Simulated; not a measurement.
**Ga₂₇P₂₆ (charge +2): single-point calculation (part 1 of 2)**

Ga₂₇P₂₆ (defect cell, 53 atoms in the cell, total charge +2), computed with DFT PBE, scalar-relativistic, plane waves, PAW, spin-polarised.

The structure derives from an entry of the Crystallography Open Database.

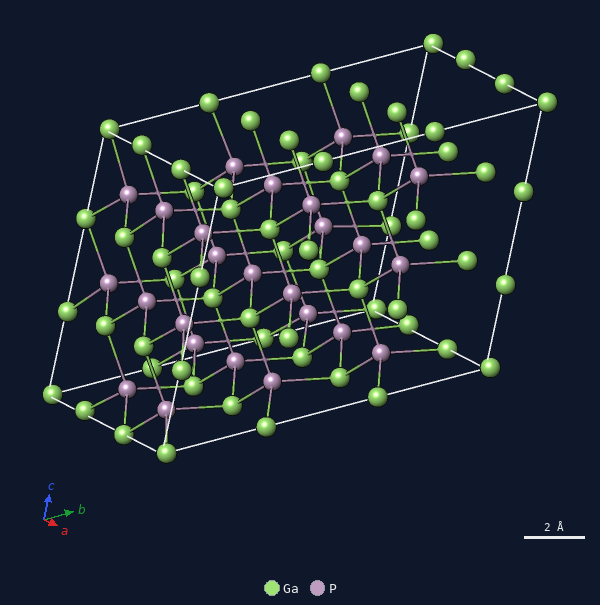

*The structure as given in the input (ball-and-stick view of the cell of the calculation, seen slightly off an axis). An atom can appear more than once, as a periodic image.*

**The input**
```yaml
crystal:
  lattice:
    - [0.0, 8.17575, 8.17575]
    - [8.17575, 0.0, 8.17575]
    - [8.17575, 8.17575, 0.0]
  atoms:
    - { symbol: Ga, position: [-0.0013075946, 0.015119486, -0.0017012238], spin: 0.05 }
    - { symbol: Ga, position: [0.015878955, -0.0008479241, 0.31955148], spin: 0.05 }
    - { symbol: Ga, position: [-0.0003666377, -7.27955e-05, 0.6665638674] }
    - { symbol: Ga, position: [-0.0019185975, 0.3232912753, -0.0020255675], spin: 0.2 }
    - { symbol: Ga, position: [0.0009946426, 0.333254787, 0.3300704288] }
    - { symbol: Ga, position: [-0.0008509317, 0.3371999834, 0.6596109386] }
    - { symbol: Ga, position: [0.0001136965, 0.6667185902, 6.57348e-05] }
    - { symbol: Ga, position: [0.0009661823, 0.6694254911, 0.3297019101] }
    - { symbol: Ga, position: [-0.0003862357, 0.6673132585, 0.6666296016] }
    - { symbol: Ga, position: [0.3219157586, -0.0015587711, 0.0146364633], spin: 0.2 }
    - { symbol: Ga, position: [0.3370629435, -0.000653756, 0.3372731569] }
    - { symbol: Ga, position: [0.332956952, 0.0013170712, 0.668947899] }
    - { symbol: Ga, position: [0.3299518475, 0.3334603608, 0.0007260217] }
    - { symbol: Ga, position: [0.3334595312, 0.3335018518, 0.3331791677] }
    - { symbol: Ga, position: [0.3331536287, 0.3300351034, 0.6690832176] }
    - { symbol: Ga, position: [0.3296223966, 0.6694609029, 0.0006634534] }
    - { symbol: Ga, position: [0.3369656115, 0.6600984565, 0.337266413] }
    - { symbol: Ga, position: [0.3338105584, 0.6660569353, 0.6675045102] }
    - { symbol: Ga, position: [0.6667514734, -0.0001397549, -0.0005050243] }
    - { symbol: Ga, position: [0.6693886012, 0.0012624778, 0.332937104] }
    - { symbol: Ga, position: [0.6663704802, 0.0004309419, 0.6661118247] }
    - { symbol: Ga, position: [0.6600070449, 0.337116529, -0.0011598565] }
    - { symbol: Ga, position: [0.6693736274, 0.3297155061, 0.3332683897] }
    - { symbol: Ga, position: [0.6658532054, 0.3340739717, 0.665752246] }
    - { symbol: Ga, position: [0.6668136515, 0.6673670616, -0.0005456798] }
    - { symbol: Ga, position: [0.6675881945, 0.6659926276, 0.3338836881] }
    - { symbol: Ga, position: [0.6657826257, 0.6677671225, 0.6656657916] }
    - { symbol: P, position: [0.0882470502, 0.0837169586, 0.414839756] }
    - { symbol: P, position: [0.0833006527, 0.0882325071, 0.7462636843] }
    - { symbol: P, position: [0.0799912862, 0.4120985529, 0.0800784233] }
    - { symbol: P, position: [0.0837612762, 0.4201432298, 0.4097681892] }
    - { symbol: P, position: [0.0833128027, 0.4153291043, 0.7465305019] }
    - { symbol: P, position: [0.0797819913, 0.761412095, 0.0797804946] }
    - { symbol: P, position: [0.0880238066, 0.7469527495, 0.4148795614] }
    - { symbol: P, position: [0.0833898033, 0.7500406198, 0.7499501613] }
    - { symbol: P, position: [0.4146663631, 0.0836762034, 0.0881744742] }
    - { symbol: P, position: [0.4200966156, 0.0838481768, 0.4195874938] }
    - { symbol: P, position: [0.4117421952, 0.0801113483, 0.7613049987] }
    - { symbol: P, position: [0.4101499613, 0.4200526833, 0.0833960666] }
    - { symbol: P, position: [0.4199810315, 0.4102433633, 0.4196444513] }
    - { symbol: P, position: [0.4157495703, 0.4159399008, 0.7506952375] }
    - { symbol: P, position: [0.4146917646, 0.7469827454, 0.0880409285] }
    - { symbol: P, position: [0.4179476818, 0.748867421, 0.4179095933] }
    - { symbol: P, position: [0.4156554705, 0.7511517798, 0.7506278055] }
    - { symbol: P, position: [0.7466401898, 0.0880313655, 0.083105264] }
    - { symbol: P, position: [0.7616811175, 0.0798945778, 0.4118887216] }
    - { symbol: P, position: [0.7497398439, 0.0837199286, 0.7496824939] }
    - { symbol: P, position: [0.7466351781, 0.4153835241, 0.0832831835] }
    - { symbol: P, position: [0.7508931977, 0.4158700757, 0.4157004928] }
    - { symbol: P, position: [0.748701234, 0.418118612, 0.7484772402] }
    - { symbol: P, position: [0.7499622422, 0.750003833, 0.0834320905] }
    - { symbol: P, position: [0.750852557, 0.7510942703, 0.4155916218] }
    - { symbol: P, position: [0.7497431086, 0.7501609007, 0.7496902149] }
magnetization:
  spin_polarized: true
total_charge: 2
basis:
  ecutwfc: 420
  fft_grid_basis: typed
kpoints:
  mp_grid: { grid: [1, 1, 1] }
hamiltonian:
  xc: pbe
  pseudopotentials: { kind: paw }
scf:
  occupations: { method: gaussian, width: 0.05 }
output:
  forces: true
  stress: false
  eigenvalues: true
  bader: true
  write_density: true
  volumetric_format: npy
  populations: true
```

Machine: 8 threads of Arm Neoverse V2, 24 GiB of memory available, shared host.

Launched with:
```bash
dft run input.yaml --threads 8 --pin off --max-ram 16384MiB --backend cpu --events-out ev --progress --plain --runs-dir out
```

**Log**
```
Engine: dft, aarch64-unknown-linux-gnu
Pseudopotentials: kind: paw
Pseudopotential: Ga, paw, valence charge 13, recommended cutoff 420 eV (normal), Ga.paw
Pseudopotential: P, paw, valence charge 5, recommended cutoff 420 eV (normal), P.paw
Functional definition: PBE
  parameter kappa = 0.804
  parameter beta = 0.06672455060314922
  exchange = pbe_x(kappa = kappa, mu = beta*pi^2/3)
  correlation = pbe_c(beta = beta)
Crystal: 53 atoms, lattice volume = 1092.981 Å³
Basis set: ecut = 420 eV, 21331 PW (Γ), exchange–correlation on 160×160×160 points (8 copies of the dense FFT grid, shifted against one another)
Bands: 293, of which v1, the nominal top of the filled ones, is band 240 counted from 1 (239 counted from 0)
Symmetry: 1 space group operations
Space group: P1 (ITA 1), of the structure as read, at distance tolerance 1.0e-4 Å
Magnetic group: BNS 1.1 (UNI 1), of the structure as read, at distance tolerance 1.0e-4 Å
k-points: 1
Non-local potential: Ga, projectors of the file, l = 0: 2, l = 1: 2, l = 2: 3, l = 3: 1
Non-local potential: P, projectors of the file, l = 0: 2, l = 1: 2, l = 2: 2
PAW form: soft (Blöchl's): semilocal exchange-correlation on the pseudo side does not see the compensation charge
PAW one-centre angular grid: Ga, 590 points (default); XC on 64 Gauss nodes
PAW one-centre angular grid: P, 110 points (default); XC on 64 Gauss nodes
Initial density: superposition of atomic densities (chi_scale 0.1, normalization cell)
Starting moments: Σ|m| = 0.5 μB on 4 of 53 sites
Initial wavefunctions: pseudopotential atomic-orbital guess
Functional: x = pbe(κ = 0.804, μ = 0.2195149727645171), c = pbe(β = 0.06672455060314922)
SCF iter   1: F=—  HF=-121820.382951 eV  |F-HF|=—  |Δ(HF+E_count)|=         —  Δρ=2.67e-2 (↑2.58e-2 ↓2.67e-2)  dr2=3.06e1  dr2_m=1.70e-1  M=0.030 μB ∫|m|=0.054 μB  β_m=0.30  ethr=3.10e-3  ⟨swp⟩=7.0  Hψ=2424  notcnv=0  defer=2
preconditioner: auto → Resta (q_TF=auto, 2.378 Å⁻¹)  ε∞=4.3  [insulator: Δε(μ)=2.204 eV  Ē_g=13.497 eV  σ=0.050 eV  W_gap=0.82  n_scr=258 (ndim 8)  ℏωp=24.6 eV  f_vac=0.000  D(μ)=42.39/eV (n_scr^D=330)  ε∞_Penn≈4.3]
spin=Collinear: Resta preconditioning applied to the charge; magnetization (m = ρ↑ − ρ↓) channel mixes plain (no charge-response kernel on spin).
SCF iter   2: F=—  HF=-121815.570683 eV  |F-HF|=—  |Δ(HF+E_count)|=    4.81e0  Δρ=1.90e-2 (↑1.84e-2 ↓1.90e-2)  dr2=1.47e1  dr2_m=8.49e-2  M=0.026 μB ∫|m|=0.046 μB  β_m=0.30  ethr=3.10e-3  ⟨swp⟩=2.0  Hψ=698  notcnv=0  defer=82
SCF iter   3: F=—  HF=-121812.260109 eV  |F-HF|=—  |Δ(HF+E_count)|=    3.31e0  Δρ=5.12e-3 (↑5.05e-3 ↓5.12e-3)  dr2=1.18e0  dr2_m=4.22e-2  M=0.026 μB ∫|m|=0.042 μB  β_m=0.30  ethr=3.06e-3  ⟨swp⟩=4.5  Hψ=782  notcnv=0  defer=82
SCF iter   4: F=—  HF=-121812.247054 eV  |F-HF|=—  |Δ(HF+E_count)|=   1.31e-2  Δρ=2.41e-3 (↑2.41e-3 ↓1.93e-3)  dr2=1.20e-1  dr2_m=2.10e-2  M=0.023 μB ∫|m|=0.037 μB  β_m=0.30  ethr=2.46e-4  ⟨swp⟩=3.5  Hψ=1203  notcnv=0  defer=98
SCF iter   5: F=—  HF=-121812.268266 eV  |F-HF|=—  |Δ(HF+E_count)|=   2.12e-2  Δρ=1.60e-3 (↑1.60e-3 ↓1.38e-3)  dr2=4.40e-2  dr2_m=1.04e-2  M=0.021 μB ∫|m|=0.030 μB  β_m=0.30  ethr=2.50e-5  ⟨swp⟩=2.0  Hψ=930  notcnv=0  defer=98
SCF iter   6: F=—  HF=-121812.307831 eV  |F-HF|=—  |Δ(HF+E_count)|=   3.96e-2  Δρ=9.20e-4 (↑8.50e-4 ↓9.20e-4)  dr2=9.08e-3  dr2_m=5.19e-3  M=0.019 μB ∫|m|=0.026 μB  β_m=0.30  ethr=9.19e-6  ⟨swp⟩=2.0  Hψ=976  notcnv=0  defer=98
SCF iter   7: F=—  HF=-121812.318397 eV  |F-HF|=—  |Δ(HF+E_count)|=   1.06e-2  Δρ=5.43e-4 (↑5.43e-4 ↓5.21e-4)  dr2=1.57e-3  dr2_m=2.58e-3  M=0.017 μB ∫|m|=0.023 μB  β_m=0.30  ethr=1.90e-6  ⟨swp⟩=2.0  Hψ=968  notcnv=0  defer=98
Mixer restart at iter 7: flushing history
spin-set hold released at iteration 7 (site moments contracting): the magnetisation degrees of freedom join the quasi-Newton model from the next iteration; the mixer history was flushed
SCF iter   8: F=—  HF=-121812.319056 eV  |F-HF|=—  |Δ(HF+E_count)|=   6.58e-4  Δρ=3.84e-4 (↑3.84e-4 ↓3.71e-4)  dr2=6.67e-4  dr2_m=1.29e-3  M=0.016 μB ∫|m|=0.020 μB  β_m=0.65  ethr=3.29e-7  ⟨swp⟩=2.0  Hψ=594  notcnv=0  defer=98
SCF iter   9: F=—  HF=-121812.320355 eV  |F-HF|=—  |Δ(HF+E_count)|=   1.30e-3  Δρ=3.10e-5 (↑3.04e-5 ↓3.10e-5)  dr2=6.35e-5  dr2_m=1.24e-6  M=0.011 μB ∫|m|=0.013 μB  β_m=0.68  ethr=1.39e-7  ⟨swp⟩=2.0  Hψ=833  notcnv=0  defer=98
SCF iter  10: F=—  HF=-121812.321019 eV  |F-HF|=—  |Δ(HF+E_count)|=   6.64e-4  Δρ=1.64e-5 (↑1.55e-5 ↓1.64e-5)  dr2=1.31e-5  dr2_m=2.69e-7  M=0.010 μB ∫|m|=0.011 μB  β_m=0.84  ethr=1.33e-8  ⟨swp⟩=2.0  Hψ=796  notcnv=0  defer=98
SCF iter  11: F=—  HF=-121812.321062 eV  |F-HF|=—  |Δ(HF+E_count)|=   4.32e-5  Δρ=7.79e-6 (↑7.79e-6 ↓7.55e-6)  dr2=1.93e-6  dr2_m=2.81e-8  M=0.007 μB ∫|m|=0.008 μB  β_m=0.68  ethr=2.74e-9  ⟨swp⟩=2.0  Hψ=968  notcnv=0  defer=98
SCF iter  12: F=—  HF=-121812.321062 eV  |F-HF|=—  |Δ(HF+E_count)|=   6.01e-7  Δρ=2.51e-6 (↑1.56e-6 ↓2.51e-6)  dr2=1.87e-7  dr2_m=2.13e-8  M=0.006 μB ∫|m|=0.007 μB  β_m=0.79  ethr=4.03e-10  ⟨swp⟩=2.5  Hψ=969  notcnv=0  defer=98
SCF iter  13: F=-121812.321062 eV  HF=-121812.321062 eV  |F-HF|=2.18e-8  |Δ(HF+E_count)|=   5.05e-8  Δρ=1.29e-6 (↑1.16e-6 ↓1.29e-6)  dr2=8.03e-9  dr2_m=1.31e-8  M=0.005 μB ∫|m|=0.005 μB  ethr=2.09e-11  ⟨swp⟩=13.0  Hψ=2709  notcnv=0
SCF 1 converged in 13 iterations: F = -121812.321062 eV  dr2 = 8.03e-9
  greatest PAW one-centre occupation: 0.994 electrons in one spin orbital (limit 2), on the Ga atom at site 0 (counted from 0), in its partial waves of l = 2
```

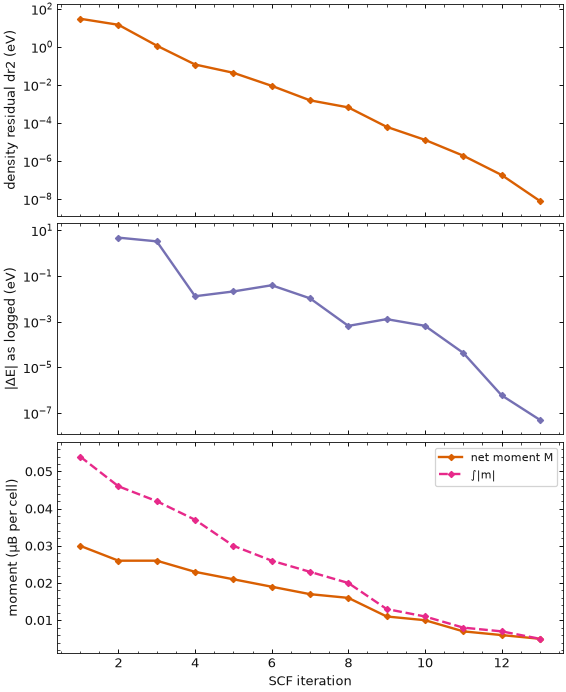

*Convergence of the self-consistent field: density residual dr2, size of the energy change and magnetic moment against the SCF iteration.*

The residual falls at every step. The net moment stays at 0.0 μB per cell, and ∫|m| falls to zero.

```
SCF converged after 13 iterations
Magnetization: 0.0050 μB (239.5025 up, 239.4975 down)
Absolute magnetization: 0.0053 μB (∫|ρ↑−ρ↓|, with the PAW one-centre terms)
Spin contamination: 0.0000 ħ² per cell (⟨S²⟩ above its minimum at these occupations)
Per-site moments (μB) at R_I (Å): [(1.210378943504592e-5, 0.9827854834312707), (1.1833391351761996e-5, 0.9836792643546899), (3.0070875482014656e-7, 0.9731173929853275), (1.0521783797393877e-5, 0.9801226178350868), (1.346714886851065e-5, 0.9711882688068201), (1.3000283566924334e-5, 0.9697583488718838), (9.891469635520291e-7, 0.9740062501704468), (1.3614622111751657e-5, 0.9708800115585853), (3.8625817457579083e-7, 0.9728736827930675), (1.0209631299415489e-5, 0.9803431984426751), (1.3172467532950863e-5, 0.9692172945878712), (1.3564719131149155e-5, 0.9712308189966065), (1.352259173957496e-5, 0.9715766993734284), (2.415388853367485e-5, 0.9725907178296852), (1.3607325633347776e-5, 0.9715035116891212), (1.3672507702862877e-5, 0.9713453711447994), (1.3371266457111918e-5, 0.9697052185985113), (1.3945045626571946e-5, 0.9719863180400725), (3.8669844925829087e-7, 0.9728287936351739), (1.3709913055139114e-5, 0.9709284869134229), (1.080030997879419e-6, 0.9744480886765328), (1.3196072389746968e-5, 0.9702159593733667), (1.3753757026228258e-5, 0.9712943729709189), (1.390690819564052e-5, 0.9720733016180052), (4.683625206967992e-7, 0.972638929115123), (1.4001892914583718e-5, 0.9721619097362643), (1.3979514363312545e-5, 0.9721915715779939), (6.58701307489778e-5, 0.9692172945878712), (6.586765702086195e-5, 0.9697583488718838), (6.871488211703238e-5, 0.9740593397571478), (0.00010665763181094116, 0.9708800115585853), (6.622306112232353e-5, 0.9707258399958868), (6.823616429262805e-5, 0.9735938276144533), (6.584966860512028e-5, 0.9697052185985113), (0.00011884317630689068, 0.9728736827930675), (6.633264669825011e-5, 0.9703288128226262), (0.00010746657437544136, 0.9709284869134229), (7.024576373346514e-5, 0.9739560442933021), (0.00010647189772903593, 0.9713453711447994), (0.00010713846693144883, 0.9712943729709189), (0.00016936854933901865, 0.9737301724835553), (6.630012224676283e-5, 0.97080637914742), (0.00016589370058153627, 0.9719863180400725), (0.0001697884937596629, 0.9737592263788564), (6.601926766559266e-5, 0.9702159593733667), (6.990553793387828e-5, 0.9735741815242324), (0.00011962098278228506, 0.9728287936351739), (6.633286194850206e-5, 0.9711989129966818), (0.00016977314530337617, 0.9737884141326812), (0.00016651692294954786, 0.9720733016180052), (0.00011859193441538552, 0.972638929115123), (0.0001701587235985619, 0.9738776282815983), (0.00011931179570060558, 0.9726428359954458)]
Free energy (F): -121812.321062 eV
Harris-Foulkes:  -121812.321062 eV  (|F-HF|=2.18e-8)
Internal energy: -121812.268526 eV  (E = F + TS)
E sigma→0 (E₀):  -121812.294794 eV
Entropy (-TS):   -0.052536 eV (-0.991 meV/atom)
Fermi energy:    6.904490 eV
--- Per-component energies (eV) ---
  E_band       = -1651.231081
  E_kinetic    = 4952.441584
  E_local      = -59579.546265  (includes V_loc(G=0)·N_el)
  E_nonlocal   = 12361.209986
  E_hartree    = 27537.990454
  E_xc         = -3444.645609
  E_vxc        = -3120.859806  (∫ρ·V_xc dr)
  E_paw        = -68525.999618  (= ΣΔE_a)
  E_vpaw       = -11340.455004  (= ΣTr[D̂ρ^β])
  E_aug_tail   = -0.002864  (compensation charges beyond the density's cutoff)
  E_ewald      = -35113.716194
  E_smearing   = -0.052536  (= −TS)
  E_closure    = -0.000000  (closes the sum)
  E_deformation_potential = 26.487134  (in the stress; not in F)
  Σ components = -121812.321062   (vs F -121812.321062, Δ=0.00e0)
```

The run behind this (53 atoms in its input) needed 90 s on 8 threads of Arm Neoverse V2. The machine was shared, and the program was a development build.
